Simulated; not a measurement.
**Geometry relaxation, with input and output: CH$_{4}$AlClO$_{2}$ (part 1 of 2)**

CH$_{4}$AlClO$_{2}$, computed with RKS PBE0-D4/def2-SVP.

The input holds or restrains some coordinates. Figures and captions count atoms from 1; the log counts them from 0 in places.

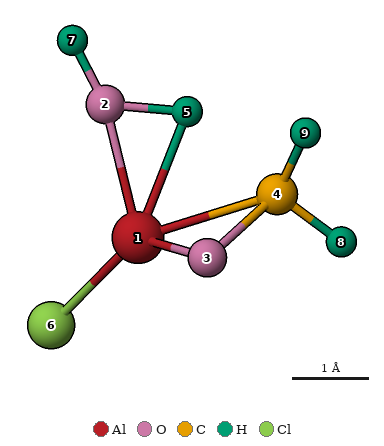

The structure as given in the input (ball-and-stick view, seen at a tilt; atoms are numbered from 1 in the order of the input). Sticks mark near contacts. Bond lengths as drawn: Al–C 2.00 Å, Al–Cl 2.02 Å, Al–H 1.80 Å, Al–O 1.68 to 1.83 Å, C–H 1.09 to 1.10 Å, C–O 1.55 Å and H–O 0.96 to 1.10 Å.

## The input
```yaml
crystal:
  periodic: [false, false, false]
  atoms:
    - {symbol: Al, position_ang: [-0.247500, -0.737000, 0.629500]}
    - {symbol: O, position_ang: [-0.392100, 1.031400, 1.082000]}
    - {symbol: O, position_ang: [1.194200, -1.004200, -0.197700]}
    - {symbol: C, position_ang: [0.358000, -0.135300, -1.176500]}
    - {symbol: H, position_ang: [-0.199700, 0.952000, 0.000700]}
    - {symbol: Cl, position_ang: [-1.511400, -1.910900, 1.680300]}
    - {symbol: H, position_ang: [-0.401000, 1.877400, 1.534400]}
    - {symbol: H, position_ang: [0.183200, -0.754300, -2.057300]}
    - {symbol: H, position_ang: [1.016200, 0.680900, -1.495300]}
basis:
  gaussian: {orbitals: def2-SVP}
hamiltonian: {xc: pbe0, dispersion: d4}
relax: {f_tol: 0.04, max_steps: 150, escape_saddle: false, constraints: [{distance: [1, 4]}, {distance: [0, 3]}, {distance: [0, 1]}, {distance: [3, 4]}]}
```

Run as:
```bash
dft run in.yaml --threads 4 --pin off --events-out ev --progress --plain --max-ram 9574MiB
```

## Output
```
Functional definition: PBE0
  name "PBE0"
  cite "Adamo & Barone, J. Chem. Phys. 110, 6158 (1999) doi:10.1063/1.478522"
  cite "Perdew, Burke & Ernzerhof, Phys. Rev. Lett. 77, 3865 (1996) doi:10.1103/PhysRevLett.77.3865"
  parent pbe
  parameter a = 0.25
  parameter kappa = 0.804
  parameter beta = 0.06672455060314922
  exchange = (1 - a)*pbe_x(kappa = kappa, mu = beta*pi^2/3) + a*exact_x
  correlation = pbe_c(beta = beta)
1001 factors; integrals over basis functions are off by at most 2.9e-4 eV
mean field evaluation 1: about -24286.7506 eV, gradient 6.1e1 eV
mean field evaluation 2: about -24272.7972 eV, gradient 1.0e2 eV
mean field evaluation 4: about -24294.1327 eV, gradient 5.0e0 eV
mean field evaluation 8: about -24294.2000 eV, gradient 1.2e-1 eV
mean field evaluation 16: about -24294.2000 eV, gradient 8.2e-6 eV
mean field -24294.19998301 eV, -892.7953821755 hartree, gradient 8.2e-6 eV, S^2 0.000000; 0 other end points of the search recorded, 0 dependent functions left out
the calculation of the forces begins
reference -24294.20001192 eV, -892.7953832377 hartree; 28, 28 occupied and 70, 70 virtual orbitals, 1001 factors
relax step   1: F+E_penalty+E_count = -24294.35958072 eV  Δ(F+E_penalty+E_count) = +0.000e0 eV  max|allowed force component| = 1.285e0 eV/Å  Δτ_max = 0.0000 Å  (27 SCF iters, accepted)
  distance O 1 - H 4 held at 1.101150 Å   reaction = -6.5091e-3 eV/Å
  distance Al 0 - C 3 held at 1.997576 Å   reaction = +8.9448e-1 eV/Å
  distance Al 0 - O 1 held at 1.831094 Å   reaction = +1.6603e-1 eV/Å
  distance C 3 - H 4 held at 1.696776 Å   reaction = -3.3348e-1 eV/Å
these checks for a lower state are left out or cut short: starts, cluster_reference, orbital_swaps, neighbouring_geometries, increment
1001 factors; integrals over basis functions are off by at most 3.1e-4 eV
mean field -24294.37099780 eV, -892.8016668529 hartree, gradient 9.5e-6 eV, S^2 0.000000; 0 other end points of the search recorded, 0 dependent functions left out
[... from here on the field's lines of each further geometry are left out, up to the last ...]
relax step   2: F+E_penalty+E_count = -24294.52905992 eV  Δ(F+E_penalty+E_count) = -1.695e-1 eV  max|allowed force component| = 7.689e-1 eV/Å  Δτ_max = 0.1299 Å  (31 SCF iters, accepted)
relax step   3: F+E_penalty+E_count = -24294.56638085 eV  Δ(F+E_penalty+E_count) = -3.732e-2 eV  max|allowed force component| = 4.419e-1 eV/Å  Δτ_max = 0.0780 Å  (29 SCF iters, accepted)
relax step   4: F+E_penalty+E_count = -24294.58383603 eV  Δ(F+E_penalty+E_count) = -1.746e-2 eV  max|allowed force component| = 2.334e-1 eV/Å  Δτ_max = 0.0195 Å  (30 SCF iters, accepted)
relax step   5: F+E_penalty+E_count = -24294.55858940 eV  Δ(F+E_penalty+E_count) = +2.525e-2 eV  max|allowed force component| = 1.706e0 eV/Å  Δτ_max = 0.0494 Å  (31 SCF iters, rejected (line search))
relax step   6: F+E_penalty+E_count = -24294.59588203 eV  Δ(F+E_penalty+E_count) = -1.205e-2 eV  max|allowed force component| = 1.906e-1 eV/Å  Δτ_max = 0.0246 Å  (30 SCF iters, accepted)
relax step   7: F+E_penalty+E_count = -24294.61328543 eV  Δ(F+E_penalty+E_count) = -1.740e-2 eV  max|allowed force component| = 1.301e-1 eV/Å  Δτ_max = 0.0848 Å  (29 SCF iters, accepted)
relax step   8: F+E_penalty+E_count = -24294.62709460 eV  Δ(F+E_penalty+E_count) = -1.381e-2 eV  max|allowed force component| = 1.543e-1 eV/Å  Δτ_max = 0.1127 Å  (30 SCF iters, accepted)
relax step   9: F+E_penalty+E_count = -24294.55360111 eV  Δ(F+E_penalty+E_count) = +7.349e-2 eV  max|allowed force component| = 1.738e0 eV/Å  Δτ_max = 0.1968 Å  (29 SCF iters, rejected (line search))
relax step  10: F+E_penalty+E_count = -24294.63545303 eV  Δ(F+E_penalty+E_count) = -8.358e-3 eV  max|allowed force component| = 2.773e-1 eV/Å  Δτ_max = 0.0983 Å  (29 SCF iters, accepted)
relax step  11: F+E_penalty+E_count = -24294.63987914 eV  Δ(F+E_penalty+E_count) = -4.426e-3 eV  max|allowed force component| = 4.871e-1 eV/Å  Δτ_max = 0.0444 Å  (29 SCF iters, accepted)
relax step  12: F+E_penalty+E_count = -24294.63983279 eV  Δ(F+E_penalty+E_count) = +4.635e-5 eV  max|allowed force component| = 5.305e-1 eV/Å  Δτ_max = 0.1500 Å  (31 SCF iters, rejected (line search))
relax step  13: F+E_penalty+E_count = -24294.65144642 eV  Δ(F+E_penalty+E_count) = -1.157e-2 eV  max|allowed force component| = 1.272e-1 eV/Å  Δτ_max = 0.0750 Å  (29 SCF iters, accepted)
relax step  14: F+E_penalty+E_count = -24294.65190722 eV  Δ(F+E_penalty+E_count) = -4.608e-4 eV  max|allowed force component| = 9.341e-2 eV/Å  Δτ_max = 0.0621 Å  (29 SCF iters, accepted)
the calculation of the forces begins
reference -24294.49514360 eV, -892.8062291272 hartree; 28, 28 occupied and 70, 70 virtual orbitals, 1001 factors
relax step  15: F+E_penalty+E_count = -24294.65346926 eV  Δ(F+E_penalty+E_count) = -1.562e-3 eV  max|allowed force component| = 3.175e-2 eV/Å  Δτ_max = 0.0202 Å  (30 SCF iters, accepted)
  distance O 1 - H 4 held at 1.101150 Å   reaction = -3.3709e-1 eV/Å
  distance Al 0 - C 3 held at 1.997576 Å   reaction = +2.9469e-1 eV/Å
  distance Al 0 - O 1 held at 1.831094 Å   reaction = -5.8521e-1 eV/Å
  distance C 3 - H 4 held at 1.696776 Å   reaction = -2.5271e-2 eV/Å
1001 factors; integrals over basis functions are off by at most 3.0e-4 eV
mean field evaluation 128: about -24294.4951 eV, gradient 1.7e-3 eV
```

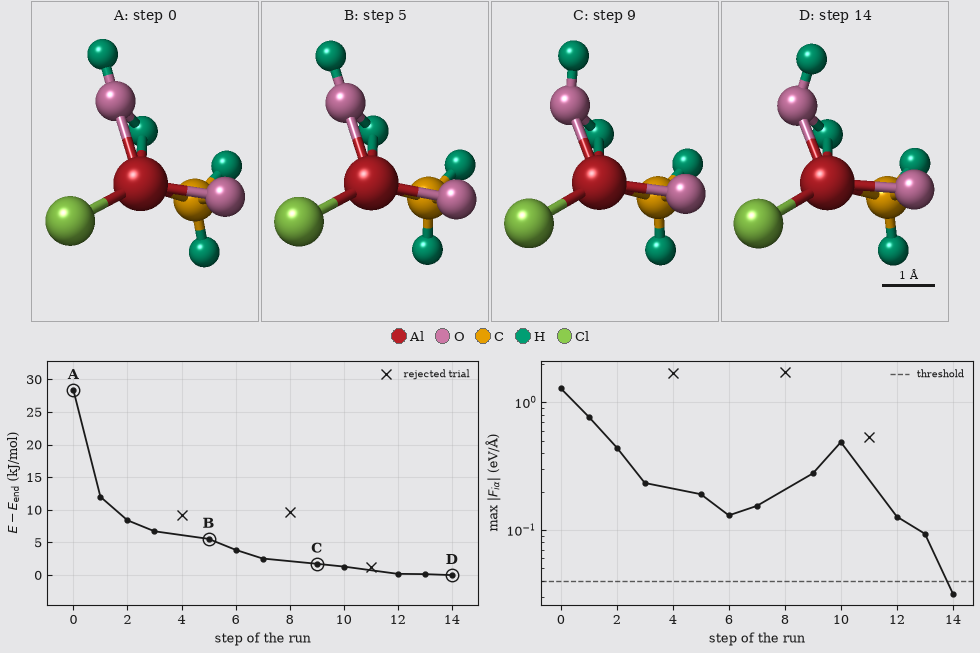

Frames of the restrained relaxation (ball-and-stick view, seen at a tilt) above the curves, on which the letters mark them (the first geometry is step 0 here and step 1 in the log).

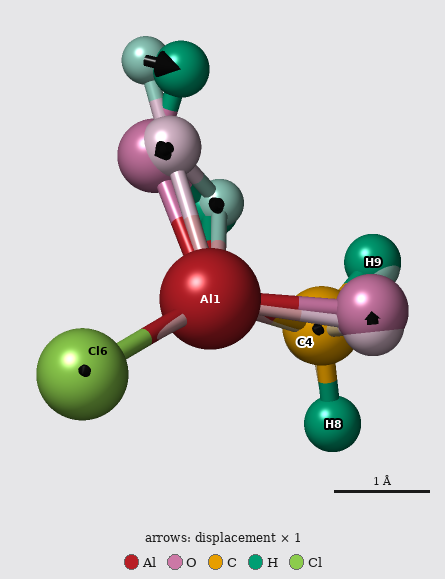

Start (faint) and end (solid) with the displacements as black arrows, at true length (ball-and-stick view, seen at a tilt). The two geometries are laid on each other by the best rigid fit. The energy falls by 28.4 kJ/mol in 14 geometry steps. Largest force component left free by the constraints: 1.3 eV/Å at the start, 0.032 eV/Å at the end. The line search rejected the trial steps at points 4, 8, 11 (counted from 0) and went back. H7 moves most after the best rigid fit: 0.41 Å. By element the largest moves are H 0.41 Å, O 0.24 Å, Cl 0.10 Å, C 0.09 Å, Al 0.07 Å. Among the contacts that change: O3–C4 1.553 → 1.479 Å, Al1–Cl6 2.020 → 2.082 Å, Al1–H5 1.803 → 1.856 Å, Al1–O3 1.683 → 1.716 Å. Among the angles that change: Al1–O2–H7 165.7° → 127.1°, O3–C4–H8 106.1° → 112.4°, H5–O2–H7 121.9° → 116.1°. (Atoms are counted from 1 in the order of the input.)

```
mean field -24294.49511526 eV, -892.8062280854 hartree, gradient 9.2e-6 eV, S^2 0.000000; 1 other end points of the search recorded, 0 dependent functions left out
the calculation of the forces begins
reference -24294.49514360 eV, -892.8062291272 hartree; 28, 28 occupied and 70, 70 virtual orbitals, 1001 factors
Total energy: -24294.65349761 eV, -892.8120485295 hartree
Atom 0 at    -0.308732    -0.707672     0.647428 Å, force     0.206785    -0.503630    -0.366945 eV/Å
Atom 1 at    -0.598022     1.073411     0.958809 Å, force    -0.206148     0.570916     0.417796 eV/Å
Atom 2 at     1.218475    -0.891045    -0.112589 Å, force    -0.003744    -0.016942     0.003737 eV/Å
Atom 3 at     0.435107    -0.138500    -1.116957 Å, force    -0.074651    -0.075992     0.260049 eV/Å
Atom 4 at    -0.330345     0.988898    -0.105963 Å, force     0.075790     0.018694    -0.313384 eV/Å
Atom 5 at    -1.554273    -1.987769     1.716835 Å, force     0.002858     0.002395    -0.003899 eV/Å
Atom 6 at    -0.051556     1.668959     1.489605 Å, force     0.021989     0.020476     0.005218 eV/Å
Atom 7 at     0.188275    -0.749458    -2.001466 Å, force    -0.006254    -0.013392     0.001445 eV/Å
Atom 8 at     1.000971     0.743176    -1.475602 Å, force    -0.016624    -0.002525    -0.004018 eV/Å
Dipole moment:    -0.132240     0.721354     0.243655 e Å
```

## Trajectory as extended XYZ (Å, eV, eV/Å), 15 frames, from step=1 to step=15
```
9
Properties=species:S:1:pos:R:3:forces:R:3 step=1 energy=-24294.35958
Al   -0.2475   -0.7370    0.6295    0.3399   0.2427  -0.2355
O    -0.3921    1.0314    1.0820    0.0522  -0.0892  -0.5231
O     1.1942   -1.0042   -0.1977    0.1078   0.2795  -0.7319
C     0.3580   -0.1353   -1.1765    1.1236  -0.7379   1.4903
H    -0.1997    0.9520    0.0007   -0.2676   0.8156  -0.3380
Cl   -1.5114   -1.9109    1.6803   -0.8588  -0.8090   0.6747
H    -0.4010    1.8774    1.5344    0.0698  -0.0661   0.0842
H     0.1832   -0.7543   -2.0573   -0.5811  -0.0088  -0.3073
H     1.0162    0.6809   -1.4953    0.0142   0.3731  -0.1135
9
Properties=species:S:1:pos:R:3:forces:R:3 step=2 energy=-24294.52906
Al   -0.2104   -0.7551    0.6556   -0.1790  -0.0716   0.0872
O    -0.3697    1.0299    1.0314   -0.2707   0.5139   0.0347
O     1.2256   -1.0534   -0.1977   -0.2211   0.4855  -0.7289
C     0.4278   -0.1279   -1.1304    0.0529  -1.0119   0.1642
H    -0.2794    0.9875   -0.0652    0.2916  -0.1111  -0.1582
Cl   -1.5428   -1.9677    1.7154    0.0751   0.0649  -0.0405
H    -0.4005    1.8737    1.4935   -0.0063  -0.2053   0.2032
H     0.0755   -0.6848   -2.0360    0.2138   0.2662   0.4539
H     1.0739    0.6979   -1.4664    0.0437   0.0694  -0.0157
9
Properties=species:S:1:pos:R:3:forces:R:3 step=3 energy=-24294.56638
Al   -0.2088   -0.7501    0.6553   -0.1875  -0.0774  -0.0495
O    -0.3974    1.0323    1.0302   -0.0592   0.5027  -0.0099
O     1.2223   -1.0466   -0.2177   -0.1226   0.2551  -0.4043
C     0.4288   -0.1381   -1.1361    0.1448  -0.5915   0.3562
H    -0.2043    1.0048   -0.0535   -0.0285  -0.1307  -0.1872
Cl   -1.5399   -1.9605    1.7197    0.0930   0.0477  -0.0364
H    -0.4392    1.8642    1.5148    0.0309  -0.2308   0.1654
H     0.0657   -0.6928   -2.0287    0.0982   0.1817   0.2292
H     1.0727    0.6868   -1.4839    0.0309   0.0433  -0.0634
```

The PBE0-D4/def2-SVP run behind this (9 atoms in its input) took 54 s of wall time on 4 threads of Intel Xeon at 2.5 GHz. The host was shared with other jobs. The program was a development build.
